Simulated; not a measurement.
# Na2MoO4 (Fd-3m): O_i (6-fold void), q = −1

One charge state (−1) of a self-interstitial in Na2MoO4 (Fd-3m), run in a cell of 56 host atoms with 1 O put in.

Main program and level: unnamed code; plane-wave PAW DFT, PBEsol; relaxation and single points of a defect supercell at fixed charge in a uniform background.

### 1. The structure

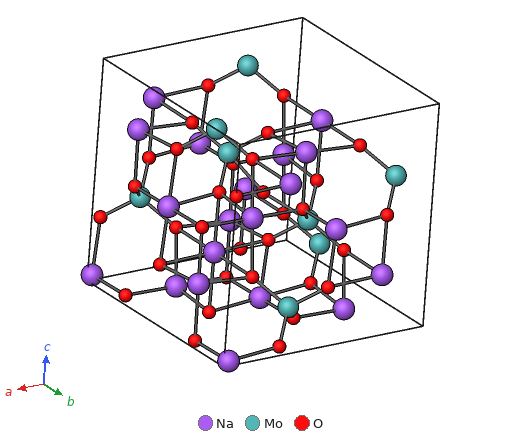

Start, viewed from a free direction; sodium purple, molybdenum teal, oxygen red. Some periodic images of atoms are drawn too.

The cell holds 57 atoms: 16 Na, 8 Mo and 33 O. Cell: a = 9.086 Å, b = 9.086 Å, c = 9.086 Å, α = 90.0°, β = 90.0°, γ = 90.0°. It derives from Na2MoO4 (space group Fd-3m). Nearest the centre at fractional (0.397, 0.625, 0.353): O57 at 0.00 Å, O36 at 1.98 Å, O54 at 1.98 Å, Mo20 at 1.99 Å, Mo22 at 1.99 Å, O26 at 2.19 Å, O49 at 2.19 Å, O30 at 2.37 Å. The cell carries charge −1.

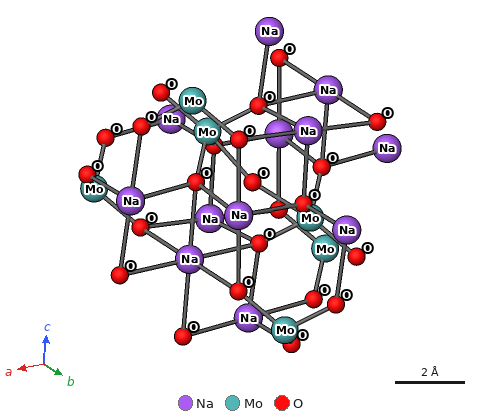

The atoms within 5 Å of the centre.

Screening for the image-charge correction: ε∞ = 2.94, ε0 = 6.43, from a response run on this crystal (DFPT, PBEsol) at that run's own cell.

The cell's shortest repeat is 9.1 Å.

Spin is on, and the cell's moment is fixed at 1 μB.

### 2. Relaxation, PBEsol

Each atom starts 0.05 Å or so off its site in a random direction: a symmetric start keeps its symmetry, and would miss off-centre moves and Jahn–Teller distortions. Forces are taken at one point at (¼, ¼, ¼). The cell holds 1 electron more than the neutral one, with a uniform background that keeps it neutral on the whole. The electron count is odd, so at least one spin is unpaired; this run locks the moment at 1 μB.

qm1_M1.relax/input.yaml reads:

```yaml
crystal:
  lattice:
    - [9.08573038, 0.0, 0.0]
    - [0.0, 9.08573038, 0.0]
    - [0.0, 0.0, 9.08573038]
  atoms:
    - { symbol: Na, position: [0.125, 0.125, 0.125] }
    - { symbol: Na, position: [0.125, 0.625, 0.625] }
    - { symbol: Na, position: [0.625, 0.125, 0.625] }
    - { symbol: Na, position: [0.625, 0.625, 0.125] }
    - { symbol: Na, position: [0.125, 0.375, 0.375] }
    - { symbol: Na, position: [0.125, 0.875, 0.875] }
    - { symbol: Na, position: [0.625, 0.375, 0.875] }
    - { symbol: Na, position: [0.625, 0.875, 0.375] }
    - { symbol: Na, position: [0.375, 0.375, 0.125] }
    - { symbol: Na, position: [0.375, 0.875, 0.625] }
    - { symbol: Na, position: [0.875, 0.375, 0.625] }
    - { symbol: Na, position: [0.875, 0.875, 0.125] }
    - { symbol: Na, position: [0.375, 0.125, 0.375] }
    - { symbol: Na, position: [0.375, 0.625, 0.875] }
    - { symbol: Na, position: [0.875, 0.125, 0.875] }
    - { symbol: Na, position: [0.875, 0.625, 0.375] }
    - { symbol: Mo, position: [0.0, 0.0, 0.5] }
    - { symbol: Mo, position: [0.0, 0.5, 0.0] }
    - { symbol: Mo, position: [0.5, 0.0, 0.0] }
    - { symbol: Mo, position: [0.5, 0.5, 0.5] }
    - { symbol: Mo, position: [0.25, 0.25, 0.75] }
    - { symbol: Mo, position: [0.25, 0.75, 0.25] }
    - { symbol: Mo, position: [0.75, 0.25, 0.25] }
    - { symbol: Mo, position: [0.75, 0.75, 0.75] }
    - { symbol: O, position: [0.36275759, 0.36275759, 0.86275759] }
    - { symbol: O, position: [0.36275759, 0.86275759, 0.36275759] }
    - { symbol: O, position: [0.86275759, 0.36275759, 0.36275759] }
    - { symbol: O, position: [0.86275759, 0.86275759, 0.86275759] }
    - { symbol: O, position: [0.38724241, 0.11275759, 0.11275759] }
    - { symbol: O, position: [0.38724241, 0.61275759, 0.61275759] }
    - { symbol: O, position: [0.88724241, 0.11275759, 0.61275759] }
    - { symbol: O, position: [0.88724241, 0.61275759, 0.11275759] }
    - { symbol: O, position: [0.11275759, 0.11275759, 0.38724241] }
    - { symbol: O, position: [0.11275759, 0.61275759, 0.88724241] }
    - { symbol: O, position: [0.61275759, 0.11275759, 0.88724241] }
    - { symbol: O, position: [0.61275759, 0.61275759, 0.38724241] }
    - { symbol: O, position: [0.11275759, 0.38724241, 0.11275759] }
    - { symbol: O, position: [0.11275759, 0.88724241, 0.61275759] }
    - { symbol: O, position: [0.61275759, 0.38724241, 0.61275759] }
    - { symbol: O, position: [0.61275759, 0.88724241, 0.11275759] }
    - { symbol: O, position: [0.13724241, 0.13724241, 0.86275759] }
    - { symbol: O, position: [0.13724241, 0.63724241, 0.36275759] }
    - { symbol: O, position: [0.63724241, 0.13724241, 0.36275759] }
    - { symbol: O, position: [0.63724241, 0.63724241, 0.86275759] }
    - { symbol: O, position: [0.13724241, 0.36275759, 0.63724241] }
    - { symbol: O, position: [0.13724241, 0.86275759, 0.13724241] }
    - { symbol: O, position: [0.63724241, 0.36275759, 0.13724241] }
    - { symbol: O, position: [0.63724241, 0.86275759, 0.63724241] }
    - { symbol: O, position: [0.38724241, 0.38724241, 0.38724241] }
    - { symbol: O, position: [0.38724241, 0.88724241, 0.88724241] }
    - { symbol: O, position: [0.88724241, 0.38724241, 0.88724241] }
    - { symbol: O, position: [0.88724241, 0.88724241, 0.38724241] }
    - { symbol: O, position: [0.36275759, 0.13724241, 0.63724241] }
    - { symbol: O, position: [0.36275759, 0.63724241, 0.13724241] }
    - { symbol: O, position: [0.86275759, 0.13724241, 0.13724241] }
    - { symbol: O, position: [0.86275759, 0.63724241, 0.63724241] }
    - { symbol: O, position: [0.397476, 0.625, 0.352524] }
  host:
    repeats: [1, 1, 1]
    atoms:
      - { symbol: Na, position: [0.125, 0.125, 0.125] }
      - { symbol: Na, position: [0.125, 0.625, 0.625] }
      # ... 54 more atoms of the perfect host
total_charge: -1
basis:
  ecutwfc: 420
  xc_grid: 2
hamiltonian:
  xc: pbesol
kpoints:
  mp_grid: { grid: [1, 1, 1], shift: [0.25, 0.25, 0.25] }
magnetization:
  spin_polarized: true
  initial_magnetization: 1
  spin_locking: { lock_magnetization: hard }
scf:
  occupations: { method: fixed }
  max_iter: 100
output:
  forces: true
  charged_corrections:
    epsilon: 2.94
    static_epsilon: 6.43
    defect_position: [0.397476, 0.625, 0.352524]
relax:
  f_tol: 0.02
  max_steps: 80
  random_displacement: { amplitude: 0.05, seed: 7893 }
checkpoint:
  write: "../qm1_M1.relax.run"
  compress: false
  write_wavefunctions: true
  write_every: 100000
```

The run is started by

```bash
$ dft run input.yaml --threads 4 --pin off --max-ram 7536MiB --backend cpu --events-out ev --progress --plain --runs-dir out
```

Numbers of over 12 decimals in the logs are rounded to 6 here.

The log of the run:

```text
[... repeated set-up lines and file paths are left out, and long positions are rounded to six places ...]
Engine: dft, aarch64-unknown-linux-gnu
Pseudopotentials: kind: paw
Pseudopotential: Na, paw, valence charge 9, recommended cutoff 420 eV (normal), Na.paw
Pseudopotential: Mo, paw, valence charge 14, recommended cutoff 420 eV (normal), Mo.paw
Pseudopotential: O, paw, valence charge 6, recommended cutoff 420 eV (normal), O.paw
Functional definition: PBEsol
  exchange = pbesol_x
  correlation = pbesol_c
Crystal: 57 atoms, lattice volume = 750.032 Å³
Basis set: ecut = 420 eV, 14771 PW (Γ), exchange–correlation on 128×128×128 points (8 copies of the dense FFT grid, shifted against one another)
Bands: 285, of which v1, the nominal top of the filled ones, is band 228 counted from 1 (227 counted from 0)
Symmetry: 1 space group operations
k-points: 1
Non-local potential: Na, projectors of the file, l = 0: 3, l = 1: 2, l = 2: 1
Non-local potential: Mo, projectors of the file, l = 0: 3, l = 1: 2, l = 2: 2, l = 3: 1
Non-local potential: O, projectors of the file, l = 0: 2, l = 1: 2, l = 2: 1
PAW form: soft (Blöchl's): semilocal exchange-correlation on the pseudo side does not see the compensation charge
PAW frozen core: Na, regenerated for the run's functional, and the local potential with it (the file was generated under x = pbe(κ = 0.804, μ = 0.219515), c = pbe(β = 0.066725))
PAW frozen core: Mo, regenerated for the run's functional, and the local potential with it (the file was generated under x = pbe(κ = 0.804, μ = 0.219515), c = pbe(β = 0.066725))
PAW frozen core: O, regenerated for the run's functional, and the local potential with it (the file was generated under x = pbe(κ = 0.804, μ = 0.219515), c = pbe(β = 0.066725))
PAW one-centre angular grid: Na, 110 points (default); XC on 64 Gauss nodes
PAW one-centre angular grid: Mo, 590 points (default); XC on 64 Gauss nodes
PAW one-centre angular grid: O, 110 points (default); XC on 64 Gauss nodes
Initial density: superposition of atomic densities (chi_scale 0.1, normalization cell, long waves kept (reshape's long-wave potential 0.31 eV rms))
Starting moments: Σ|m| = 1 μB on 57 of 57 sites
Initial wavefunctions: pseudopotential atomic-orbital guess
Functional: x = pbesol(κ = 0.804, μ = 0.123457), c = pbesol(β = 0.046)
SCF iter   1: F=—  HF=-81369.170328 eV  |F-HF|=—  |Δ(HF+E_count)|=         —  Δρ=6.00e-2 (↑5.71e-2 ↓6.00e-2)  dr2=1.88e2  dr2_m=7.34e-1  M=1.000 μB ∫|m|=1.061 μB  β_m=0.30  ethr=3.10e-3  ⟨swp⟩=5.0  Hψ=1489  notcnv=0  defer=106
preconditioner: auto → Resta (q_TF=auto, 2.510 Å⁻¹)  ε∞=4.0  [insulator: Δε(μ)=0.149 eV  Ē_g=12.801 eV  n_scr=202 (ndim 8)  ℏωp=22.0 eV  f_vac=0.000  ε∞_Penn≈4.0]
spin=Collinear: Resta preconditioning applied to the charge; magnetization (m = ρ↑ − ρ↓) channel mixes plain (no charge-response kernel on spin).
SCF iter   2: F=—  HF=-81333.101874 eV  |F-HF|=—  |Δ(HF+E_count)|=    3.61e1  Δρ=3.18e-2 (↑3.01e-2 ↓3.18e-2)  dr2=4.22e1  dr2_m=4.05e-1  M=1.000 μB ∫|m|=1.074 μB  β_m=0.40  ethr=3.10e-3  ⟨swp⟩=3.0  Hψ=1031  notcnv=0  defer=107
SCF iter   3: F=—  HF=-81322.464958 eV  |F-HF|=—  |Δ(HF+E_count)|=    1.06e1  Δρ=1.40e-2 (↑1.30e-2 ↓1.40e-2)  dr2=5.46e0  dr2_m=1.14e-1  M=1.000 μB ∫|m|=1.100 μB  β_m=0.56  ethr=3.10e-3  ⟨swp⟩=2.0  Hψ=976  notcnv=0  defer=108
SCF iter   4: F=—  HF=-81320.777424 eV  |F-HF|=—  |Δ(HF+E_count)|=    1.69e0  Δρ=5.32e-3 (↑5.32e-3 ↓4.89e-3)  dr2=1.19e0  dr2_m=9.65e-3  M=1.000 μB ∫|m|=1.115 μB  β_m=0.64  ethr=1.20e-3  ⟨swp⟩=2.0  Hψ=667  notcnv=0  defer=110
SCF iter   5: F=—  HF=-81320.554533 eV  |F-HF|=—  |Δ(HF+E_count)|=   2.23e-1  Δρ=3.67e-3 (↑3.46e-3 ↓3.67e-3)  dr2=4.06e-1  dr2_m=8.25e-4  M=1.000 μB ∫|m|=1.144 μB  β_m=0.56  ethr=2.62e-4  ⟨swp⟩=2.5  Hψ=869  notcnv=0  defer=111
SCF iter   6: F=—  HF=-81320.493236 eV  |F-HF|=—  |Δ(HF+E_count)|=   6.13e-2  Δρ=1.17e-3 (↑1.15e-3 ↓1.17e-3)  dr2=3.80e-2  dr2_m=2.07e-4  M=1.000 μB ∫|m|=1.138 μB  β_m=0.68  ethr=8.93e-5  ⟨swp⟩=2.5  Hψ=704  notcnv=0  defer=111
SCF iter   7: F=—  HF=-81320.501604 eV  |F-HF|=—  |Δ(HF+E_count)|=   8.37e-3  Δρ=8.28e-4 (↑7.30e-4 ↓8.28e-4)  dr2=1.98e-2  dr2_m=1.48e-4  M=1.000 μB ∫|m|=1.133 μB  β_m=0.59  ethr=8.35e-6  ⟨swp⟩=2.5  Hψ=870  notcnv=0  defer=111
SCF iter   8: F=—  HF=-81320.500351 eV  |F-HF|=—  |Δ(HF+E_count)|=   1.25e-3  Δρ=2.30e-4 (↑2.30e-4 ↓2.28e-4)  dr2=2.18e-3  dr2_m=6.49e-6  M=1.000 μB ∫|m|=1.136 μB  β_m=0.60  ethr=4.34e-6  ⟨swp⟩=2.5  Hψ=726  notcnv=0  defer=111
SCF iter   9: F=—  HF=-81320.502093 eV  |F-HF|=—  |Δ(HF+E_count)|=   1.74e-3  Δρ=9.35e-5 (↑7.73e-5 ↓9.35e-5)  dr2=1.46e-4  dr2_m=6.64e-6  M=1.000 μB ∫|m|=1.136 μB  β_m=0.70  ethr=4.80e-7  ⟨swp⟩=2.0  Hψ=661  notcnv=0  defer=111
SCF iter  10: F=—  HF=-81320.502180 eV  |F-HF|=—  |Δ(HF+E_count)|=   8.75e-5  Δρ=7.07e-5 (↑6.12e-5 ↓7.07e-5)  dr2=1.26e-4  dr2_m=1.26e-6  M=1.000 μB ∫|m|=1.135 μB  β_m=0.58  ethr=3.22e-8  ⟨swp⟩=2.0  Hψ=720  notcnv=0  defer=111
SCF iter  11: F=—  HF=-81320.502172 eV  |F-HF|=—  |Δ(HF+E_count)|=   8.58e-6  Δρ=3.06e-5 (↑1.66e-5 ↓3.06e-5)  dr2=9.11e-6  dr2_m=1.35e-6  M=1.000 μB ∫|m|=1.135 μB  β_m=0.62  ethr=2.20e-9  ⟨swp⟩=3.0  Hψ=1697  notcnv=0
SCF iter  12: F=—  HF=-81320.502175 eV  |F-HF|=—  |Δ(HF+E_count)|=   3.11e-6  Δρ=1.43e-5 (↑6.81e-6 ↓1.43e-5)  dr2=1.43e-6  dr2_m=3.90e-7  M=1.000 μB ∫|m|=1.135 μB  β_m=0.78  ethr=2.00e-9  ⟨swp⟩=3.0  Hψ=1264  notcnv=0
SCF iter  13: F=—  HF=-81320.502176 eV  |F-HF|=—  |Δ(HF+E_count)|=   8.20e-7  Δρ=1.60e-5 (↑8.31e-6 ↓1.60e-5)  dr2=3.05e-6  dr2_m=3.26e-7  M=1.000 μB ∫|m|=1.135 μB  β_m=0.67  ethr=3.15e-10  ⟨swp⟩=3.0  Hψ=1198  notcnv=0
SCF iter  14: F=-81320.502175 eV  HF=-81320.502175 eV  |F-HF|=5.59e-9  |Δ(HF+E_count)|=   3.09e-7  Δρ=4.46e-6 (↑2.11e-6 ↓4.46e-6)  dr2=1.18e-7  dr2_m=3.68e-8  M=1.000 μB ∫|m|=1.135 μB  ethr=3.15e-10  ⟨swp⟩=3.0  Hψ=1127  notcnv=0
SCF 1 converged in 14 iterations: F = -81320.502175 eV  dr2 = 1.18e-7
  greatest PAW one-centre occupation: 0.999 electrons in one spin orbital (limit 2), on the Na atom at site 2 (counted from 0), in its partial waves of l = 0
relax step   1: F+E_penalty+E_count = -81320.50217531 eV  Δ(F+E_penalty+E_count) = +0.000e0 eV  max|allowed force component| = 6.503e0 eV/Å  Δτ_max = 0.0000 Å  (14 SCF iters, dr2 threshold 1.00e-5 eV, accepted)
[... the SCF cycles and remarks between the steps are left out from here to the last step ...]
relax step   2: F+E_penalty+E_count = -81323.68726289 eV  Δ(F+E_penalty+E_count) = -3.185e0 eV  max|allowed force component| = 2.779e0 eV/Å  Δτ_max = 0.1948 Å  (8 SCF iters, dr2 threshold 1.00e-4 eV, accepted)
[...]
relax step   7: F+E_penalty+E_count = -81325.18419566 eV  Δ(F+E_penalty+E_count) = -1.142e-1 eV  max|allowed force component| = 3.776e-1 eV/Å  Δτ_max = 0.1974 Å  (7 SCF iters, dr2 threshold 1.00e-4 eV, accepted)
relax step   8: F+E_penalty+E_count = -81325.25731341 eV  Δ(F+E_penalty+E_count) = -7.312e-2 eV  max|allowed force component| = 7.924e-1 eV/Å  Δτ_max = 0.1780 Å  (8 SCF iters, dr2 threshold 5.05e-5 eV, accepted)
relax step   9: F+E_penalty+E_count = -81325.32280027 eV  Δ(F+E_penalty+E_count) = -6.549e-2 eV  max|allowed force component| = 7.946e-1 eV/Å  Δτ_max = 0.2000 Å  (8 SCF iters, dr2 threshold 1.00e-4 eV, accepted)
relax step  10: F+E_penalty+E_count = -81325.35733622 eV  Δ(F+E_penalty+E_count) = -3.454e-2 eV  max|allowed force component| = 1.899e-1 eV/Å  Δτ_max = 0.0511 Å  (7 SCF iters, dr2 threshold 1.00e-4 eV, accepted)
relax step  11: F+E_penalty+E_count = -81325.31911801 eV  Δ(F+E_penalty+E_count) = +3.822e-2 eV  max|allowed force component| = 7.515e-1 eV/Å  Δτ_max = 0.2000 Å  (9 SCF iters, dr2 threshold 2.25e-6 eV, rejected (line search))
relax step  12: F+E_penalty+E_count = -81325.37217282 eV  Δ(F+E_penalty+E_count) = -1.484e-2 eV  max|allowed force component| = 6.786e-2 eV/Å  Δτ_max = 0.0978 Å  (11 SCF iters, accepted)
relax step  13: F+E_penalty+E_count = -81325.37437127 eV  Δ(F+E_penalty+E_count) = -2.198e-3 eV  max|allowed force component| = 6.937e-2 eV/Å  Δτ_max = 0.0454 Å  (10 SCF iters, accepted)
relax step  14: F+E_penalty+E_count = -81325.37345701 eV  Δ(F+E_penalty+E_count) = +9.143e-4 eV  max|allowed force component| = 8.873e-2 eV/Å  Δτ_max = 0.0345 Å  (8 SCF iters, dr2 threshold 6.14e-7 eV, rejected (line search))
relax step  15: F+E_penalty+E_count = -81325.37591583 eV  Δ(F+E_penalty+E_count) = -1.545e-3 eV  max|allowed force component| = 2.457e-2 eV/Å  Δτ_max = 0.0168 Å  (8 SCF iters, accepted)
relax step  16: F+E_penalty+E_count = -81325.37633124 eV  Δ(F+E_penalty+E_count) = -4.154e-4 eV  max|allowed force component| = 6.503e-2 eV/Å  Δτ_max = 0.0392 Å  (9 SCF iters, accepted)
relax step  17: F+E_penalty+E_count = -81325.37680092 eV  Δ(F+E_penalty+E_count) = -4.697e-4 eV  max|allowed force component| = 1.886e-2 eV/Å  Δτ_max = 0.0129 Å  (7 SCF iters, dr2 threshold 5.31e-7 eV, accepted)
iter 1 solved again at ethr=5.92e-11 eV; its pass at ethr=3.10e-3 eV (dr2=2.69e-7 eV) is discarded
SCF iter   1: F=—  HF=-81325.376801 eV  |F-HF|=—  |Δ(HF+E_count)|=         —  Δρ=2.99e-6 (↑2.95e-6 ↓2.99e-6)  dr2=2.69e-7  dr2_m=2.75e-9  M=1.000 μB ∫|m|=1.168 μB  β_m=0.30  ethr=5.92e-11  ⟨swp⟩=1.0  Hψ=1378  notcnv=0  defer=94
SCF iter   2: F=-81325.376801 eV  HF=-81325.376801 eV  |F-HF|=8.91e-9  |Δ(HF+E_count)|=   3.50e-8  Δρ=9.31e-7 (↑9.31e-7 ↓8.59e-7)  dr2=2.42e-8  dr2_m=1.71e-9  M=1.000 μB ∫|m|=1.168 μB  ethr=2.20e-11  ⟨swp⟩=1.5  Hψ=1314  notcnv=0
SCF 18 converged in 2 iterations: F = -81325.376801 eV  dr2 = 2.42e-8
relax step  18: F+E_penalty+E_count = -81325.37680110 eV  Δ(F+E_penalty+E_count) = -1.796e-7 eV  max|allowed force component| = 1.889e-2 eV/Å  Δτ_max = 0.0000 Å  (2 SCF iters, accepted)
NSCF: frozen V_eff on 1 k-points
the band table was solved once a step of the walk had ended and its energy, with any forces and stress, was formed, with the checks that follow a solve (2243 applications of the Hamiltonian). They found nothing against the state; [...]
SCF converged after 2 iterations
Magnetization: 1.0000 μB (228.0000 up, 227.0000 down)
Absolute magnetization: 1.1700 μB (∫|ρ↑−ρ↓|, with the PAW one-centre terms)
Spin contamination: 0.0072 ħ² per cell (⟨S²⟩ above its minimum at these occupations)
Per-site moments (μB) at R_I (Å): [(0.000120099, 0.976572), (0.00011857, 0.939581), (0.000211582, 0.952330), [... 54 left out ...]
Free energy (F): -81325.376801 eV
Harris-Foulkes:  -81325.376801 eV  (|F-HF|=8.91e-9)
Internal energy: -81325.376801 eV  (E = F + TS)
E sigma→0 (E₀):  -81325.376801 eV
Fermi energy:    5.885609 (↑ 5.885609, ↓ 5.391109) eV
--- Per-component energies (eV) ---
  E_band       = -5504.019608
  E_kinetic    = 11208.914290
  E_local      = -41925.091813  (includes V_loc(G=0)·N_el)
  E_nonlocal   = 4593.450028
  E_hartree    = 14631.133097
  E_xc         = -4472.610473
  E_vxc        = -5698.544536  (∫ρ·V_xc dr)
  E_paw        = -34219.988563  (= ΣΔE_a)
  E_vpaw       = -2945.095529  (= ΣTr[D̂ρ^β])
  E_aug_tail   = 0.081875  (compensation charges beyond the density's cutoff)
  E_ewald      = -31144.979238
  E_core_change = 3.713996  (= ΣΔE_core)
  E_smearing   = -0.000000  (= −TS)
  E_closure    = 0.000000  (closes the sum)
  E_deformation_potential = -14.096452  (in the stress; not in F)
  Σ components = -81325.376801   (vs F -81325.376801, Δ=0.00e0)
--- Forces (eV/Å), atoms counted from 1 ---
  atom   1  Na    -0.00130423    -0.00029911    -0.00019949
  atom   2  Na     0.00178536    -0.00078875    -0.00191434
  [... 1 atom left out ...]
  atom   4  Na     0.00003833    -0.00175080     0.00046430
  [... 15 atoms left out ...]
  atom  20  Mo     0.00683669     0.01757538    -0.01888722
  [... 1 atom left out ...]
  atom  22  Mo    -0.00605075     0.00384223    -0.00520209
  [... 3 atoms left out ...]
  atom  26  O      0.00210593    -0.00956968    -0.00257338
  [... 3 atoms left out ...]
  atom  30  O      0.00587465    -0.00534513    -0.00947375
  [... 5 atoms left out ...]
  atom  36  O     -0.00820359    -0.00464900     0.00546337
  [... 5 atoms left out ...]
  atom  42  O      0.00126582     0.00032340     0.00352152
  [... 6 atoms left out ...]
  atom  49  O      0.00983808     0.01317872     0.00839531
  [... 4 atoms left out ...]
  atom  54  O      0.00001716     0.00561417     0.01206734
  [... 2 atoms left out ...]
  atom  57  O     -0.00687173    -0.00936046     0.01066732
  max |Σ_I F_I| component: 1.72e-4 eV/Å
--- Charged-cell corrections in eV (Makov–Payne, q = -1.000 e, ε = 6.430) ---
  F (periodic)     = -81325.376801  (uncorrected; the corrections below are reported, never added to it)
  E_corr1          = +0.349668  (monopole, q²α_M/2εL)
  F Makov-Payne    = -81325.027133  (F + E_corr1; no measured alignment; for a localised charge, not one spread in a band: unchecked)
  no potential alignment in this run, which stands beside a crystal: run the host's input off dft write-host-input, and read the two finished runs by dft place-levels (neither reads a slab, a wire or a sheet, whose cell leaves a vacuum)
--- Band table (eV) ---
  k-point 0 ↑: bands = ["-55.9939", "-55.9869", "-55.9778", "-55.9744", [... 277 left out ...] "14.4411", "14.6176", "14.7478", "14.8323"]
  k-point 0 ↓: bands = ["-55.9940", "-55.9868", "-55.9777", "-55.9744", [... 277 left out ...] "14.4481", "14.6246", "14.7524", "14.8351"]
--- Relaxed structure (18 steps of the walk, 16 accepted, 0 SCFs on fresh bases) ---
  F+E_penalty+E_count = -81325.37680110 eV   max|allowed force component| = 1.889e-2 eV/Å
  atoms:
    - { symbol: Na, position: [0.126011, 0.123954, 0.126857] }
    - { symbol: Na, position: [0.125722, 0.622753, 0.624163] }
    [... 1 atom left out ...]
    - { symbol: Na, position: [0.621932, 0.627100, 0.113753] }
    [... 15 atoms left out ...]
    - { symbol: Mo, position: [0.488612, 0.501357, 0.499061] }
    [... 1 atom left out ...]
    - { symbol: Mo, position: [0.259523, 0.748180, 0.249051] }
    [... 3 atoms left out ...]
    - { symbol: O, position: [0.359832, 0.877306, 0.358522] }
    [... 3 atoms left out ...]
    - { symbol: O, position: [0.376025, 0.608792, 0.618153] }
    [... 5 atoms left out ...]
    - { symbol: O, position: [0.661146, 0.612224, 0.463318] }
    [... 5 atoms left out ...]
    - { symbol: O, position: [0.147917, 0.632691, 0.361595] }
    [... 6 atoms left out ...]
    - { symbol: O, position: [0.377327, 0.369440, 0.400499] }
    [... 4 atoms left out ...]
    - { symbol: O, position: [0.342720, 0.647478, 0.102591] }
    [... 2 atoms left out ...]
    - { symbol: O, position: [0.482620, 0.616402, 0.319753] }
```

Run time: 9.8 min. Hardware: 4 threads of Arm Neoverse N1, shared host; peak memory 2.5 GiB; 39 min of CPU time.

(Part 1 of 2 ends here.)

[Logs are printed without paths, hosts, clocks, repeated set-up lines and the standing remarks that a program may print on its own settings, such as how far it seeks lower states.]

[Hosts, paths, dates, database ids (printed as entryN), source tags and the programs' standing remarks are cut or masked in the printed files.]

[A defect's name tells the site on which it was built; relaxed atoms can leave that site.]

[For some hosts the program warned that the k-mesh of the response run may be too coarse for force constants and the static dielectric constant; such warnings are not shown here.]
